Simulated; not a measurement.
# LaN: band gap under pressure

LaN (space group P4/nmm, No. 129), a = 4.351 Å and c = 3.547 Å. The cell was relaxed at a row of set volumes; bands by the unnamed code with LDA.

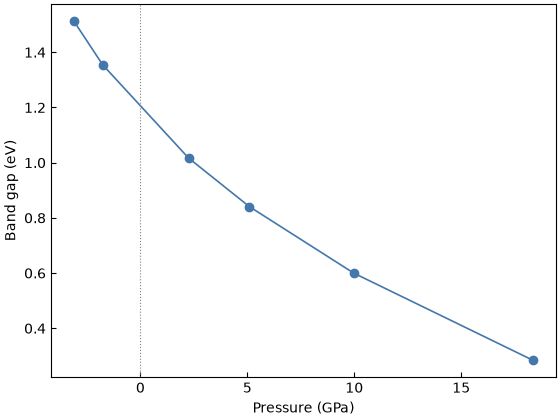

Near zero pressure the gap narrows by about 84 meV/GPa. At 18.4 GPa it has come to 0.28 eV. The curve flattens towards high pressure. Negative pressure stands for a crystal that is stretched. The gap itself is probably too small, as LDA gaps mostly are. LaN normally takes another structure (Fm3̄m).

Unless a measurement is named, the values are calculated.

Measured cost of this study's runs, whether or not they are used above (unnamed code, LDA, LaN, 4 atoms, cutoff 420 eV), all on 4 threads of Arm Neoverse V1, shared host:

| run | k-mesh | dense mesh | runs | wall time |
| --- | --- | --- | --- | --- |
| SCF | 4×4×6 | – | 1 | 0.98 s |
| cell relaxation | 6×6×8 | – | 9 | 2.9 to 14 s each |
| SCF, dense-mesh levels and bands, from a saved state | 6×6×8 | 10×10×12 | 5 | 3.7 to 4.3 s each |
| SCF and states at listed k-points, from a saved state | 6×6×8 | – | 18 | 1.5 to 4.6 s each |
| SCF, dense-mesh levels and bands, from a saved state | 6×6×8 | 10×10×14 | 1 | 3.9 s |
